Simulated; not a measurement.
# GaH− (sextet): the correlation ladder, aug-cc-pVTZ, part 2 of 2

Gaussian basis; aug-cc-pVTZ, core rule «outside noble gas», up to 14 orbitals frozen.

**8. CASSCF and MRCISD+Q, 5 electrons in 5 orbitals**

in.yaml

```yaml
crystal:
  periodic: [false, false, false]
  atoms:
    - {symbol: Ga, position_ang: [0.000000, 0.000000, 0.000000]}
    - {symbol: H, position_ang: [0.000000, 0.000000, 1.602600]}
basis:
  gaussian: {orbitals: aug-cc-pVTZ}
total_charge: -1
magnetization: {spin_polarized: false, initial_magnetization: 5}
correlation: {method: fic_mrcisd_q, electrons: outside_noble_gas, active_space: {window: {electrons: 5, orbitals: 5}, shells: [{species: Ga, l: s, shell: 4}, {species: Ga, l: p, shell: 4}, {species: H, l: s, shell: 1}]}}
```

Started as:

```sh
dft run in.yaml --threads 2 --pin off --events-out ev --progress --plain --max-ram 24576MiB --backend cuda --devices 0, --max-vram 18GiB
```

The log of the run, cut to the lines that bear on the results:

```text
Functional definition: HF
  name "HF"
  cite "Fock, Z. Phys. 61, 126 (1930) doi:10.1007/BF01340294"
  parent pbe
[...]
883 factors; integrals over basis functions are off by at most 1.9e-7 eV
[...]
a density is far from that of the atoms, so the factors are made again for it
902 factors; integrals over basis functions are off by at most 1.6e-7 eV
[...]
mean field -52343.65835431 eV, -1923.5939647151 hartree, gradient 6.0e-6 eV, S^2 8.750000; 10 other end points of the search recorded, 0 dependent functions left out
reference -52343.65835431 eV, -1923.5939647151 hartree; 19, 14 occupied and 63, 68 virtual orbitals, 902 factors
state -52343.65835431 eV, -1923.5939647151 hartree
contracted CI cycle   1: correlation 0.00000000 eV, 0.0000000000 hartree, residual 4.54e0 eV
contracted CI cycle   2: correlation -0.64629764 eV, -0.0237510001 hartree, residual 1.14e0 eV
contracted CI cycle   3: correlation -0.68383453 eV, -0.0251304556 hartree, residual 3.72e-1 eV
contracted CI cycle   4: correlation -0.68750454 eV, -0.0252653259 hartree, residual 1.31e-1 eV
contracted CI cycle   5: correlation -0.68792541 eV, -0.0252807924 hartree, residual 5.01e-2 eV
contracted CI cycle   6: correlation -0.68799267 eV, -0.0252832645 hartree, residual 2.42e-2 eV
contracted CI cycle   7: correlation -0.68800980 eV, -0.0252838937 hartree, residual 1.33e-2 eV
contracted CI cycle   8: correlation -0.68801332 eV, -0.0252840232 hartree, residual 4.75e-3 eV
contracted CI cycle   9: correlation -0.68801381 eV, -0.0252840410 hartree, residual 1.67e-3 eV
contracted CI cycle  10: correlation -0.68801386 eV, -0.0252840431 hartree, residual 5.37e-4 eV
state -52343.65835431 eV, -1923.5939647151 hartree; corrected -52344.37342443 eV, -1923.6202430571 hartree
Total energy: -52344.37342443 eV, -1923.6202430571 hartree
Checks for a lower state left out: starts, orbital_swaps
```

It took 14 s on 1 × H100 (card shared with other runs) with 2 threads of AMD EPYC 7R13, shared host; peak host memory 0.8 GiB.

From the report: 1 determinant; active occupations 1.00, 1.00, 1.00, 1.00, 1.00.

**9. CASSCF and NEVPT2, 5 electrons in 5 orbitals**

in.yaml

```yaml
crystal:
  periodic: [false, false, false]
  atoms:
    - {symbol: Ga, position_ang: [0.000000, 0.000000, 0.000000]}
    - {symbol: H, position_ang: [0.000000, 0.000000, 1.602600]}
basis:
  gaussian: {orbitals: aug-cc-pVTZ}
total_charge: -1
magnetization: {spin_polarized: false, initial_magnetization: 5}
correlation: {method: sc_nevpt2, electrons: outside_noble_gas, active_space: {window: {electrons: 5, orbitals: 5}, shells: [{species: Ga, l: s, shell: 4}, {species: Ga, l: p, shell: 4}, {species: H, l: s, shell: 1}]}}
```

Started as:

```sh
dft run in.yaml --threads 1 --pin off --events-out ev --progress --plain --max-ram 4096MiB --backend cpu
```

The log of the run, cut to the lines that bear on the results:

```text
Functional definition: HF
  name "HF"
  cite "Fock, Z. Phys. 61, 126 (1930) doi:10.1007/BF01340294"
  parent pbe
[...]
883 factors; integrals over basis functions are off by at most 1.9e-7 eV
[...]
a density is far from that of the atoms, so the factors are made again for it
902 factors; integrals over basis functions are off by at most 1.6e-7 eV
[...]
mean field -52343.65835431 eV, -1923.5939647151 hartree, gradient 6.0e-6 eV, S^2 8.750000; 8 other end points of the search recorded, 0 dependent functions left out
reference -52343.65835431 eV, -1923.5939647151 hartree; 19, 14 occupied and 63, 68 virtual orbitals, 902 factors
state -52343.65835431 eV, -1923.5939647151 hartree
state -52343.65835431 eV, -1923.5939647151 hartree; corrected -52344.03390704 eV, -1923.6077660233 hartree
Total energy: -52344.03390704 eV, -1923.6077660233 hartree
Checks for a lower state left out: starts, orbital_swaps
```

It took 8.5 s on 1 thread of AMD EPYC 7R13, shared host.

From the report: 1 determinant; active occupations 1.00, 1.00, 1.00, 1.00, 1.00.

**10. Natural occupations**

Natural occupations of the CASSCF valence state about the gap (report; correlated orbitals 1 to 5): 1.000, 1.000, 1.000, 1.000, 1.000. The count of effectively unpaired electrons, Σ n²(2 − n)², is 5.00; a single determinant of this spin has 5.

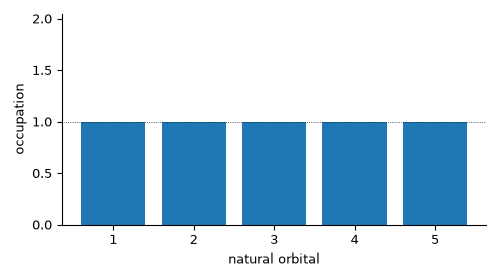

Natural occupations of the CASSCF valence state.

**11. Misses and costs**

No level here is safe as a reference; RCCSDT(Q) serves as a yardstick only. Rows without a time come out of other runs: HF, MP2 and CCSD of CCSD(T), CCSDT of CCSDT(Q), CASSCF and MRCISD of the multireference runs. The times of RCCSD(T), UCCSD(T) include forces.

Differences are taken before rounding.

```csv
method,energy from the lowest ROHF (meV),from RCCSDT(Q) (meV),time
ROHF,0.0,+719.4,
UHF,-55.3,+664.1,
RMP2,-480.5,+238.8,
UMP2,-532.8,+186.5,
RCCSD,-696.1,+23.3,
UCCSD,-746.9,-27.5,
RCCSD(T),-712.6,+6.8,27 s
UCCSD(T),-763.2,-43.8,26 s
BCCD(T),-712.6,+6.7,24 s
RCCSDT,-719.2,+0.2,
UCCSDT,-769.7,-50.3,
RCCSDT(Q),-719.4,0,14 s (GPU)
UCCSDT(Q),-769.9,-50.5,26 s (GPU)
CASSCF valence,0.0,+719.3,
NEVPT2 valence,-375.6,+343.8,8.5 s
MRCISD valence,-688.0,+31.3,
MRCISD+Q valence,-715.1,+4.3,14 s (GPU)
```

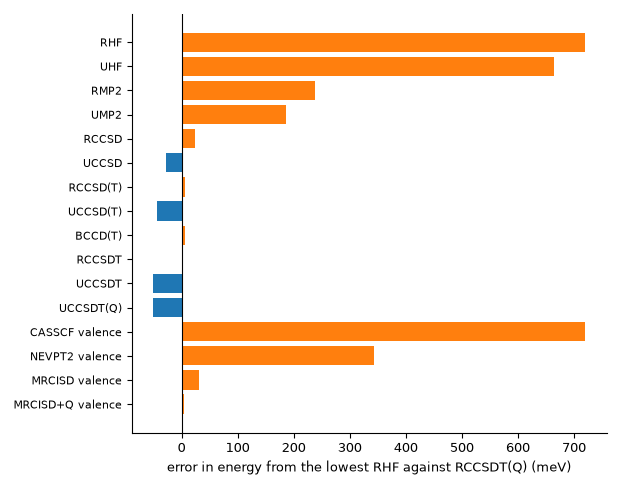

How far each level lands from RCCSDT(Q).

Some runs used a GPU and others CPU threads alone; cost is compared among the CPU runs only.

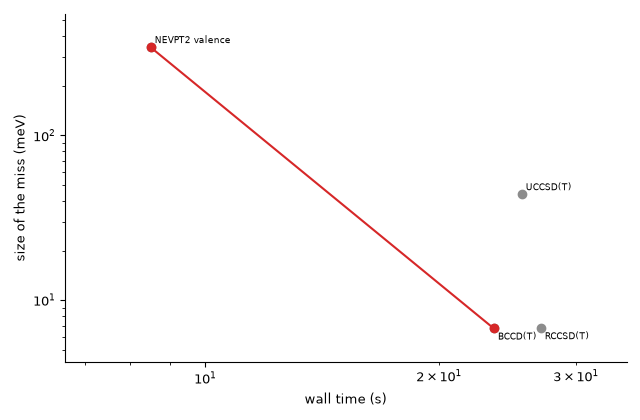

Miss against cost. Red marks the levels that no quicker level drawn beats. Times are from a shared host.

**12. Outcome**

The summary covers parts 1 to 2.

| quantity | value |
| --- | --- |
| RCCSDT(Q) from the ROHF energy | -0.7194 eV |
| RMP2 from RCCSDT(Q) | +238.8 meV |
| UMP2 from RCCSDT(Q) | +186.5 meV |
| RCCSD from RCCSDT(Q) | +23.3 meV |
| RCCSD(T) from RCCSDT(Q) | +6.8 meV |
| UCCSD(T) from RCCSDT(Q) | -43.8 meV |
| UCCSDT(Q) from RCCSDT(Q) | -50.5 meV |
| NEVPT2 valence from RCCSDT(Q) | +343.8 meV |
| MRCISD+Q valence from RCCSDT(Q) | +4.3 meV |
| T1 diagnostic | 0.031 |
| effectively unpaired electrons | 5.00 |

**Reading.** RCCSD(T) lands +6.8 meV from the yardstick (0.9 % of the correlation energy). CCSD(T) misses by +6.8 meV on the restricted determinant and by -43.8 meV on the unrestricted one; the two need not hold the same state or core. One determinant dominates. The highest orbital lies above zero: the basis alone holds the extra electron.
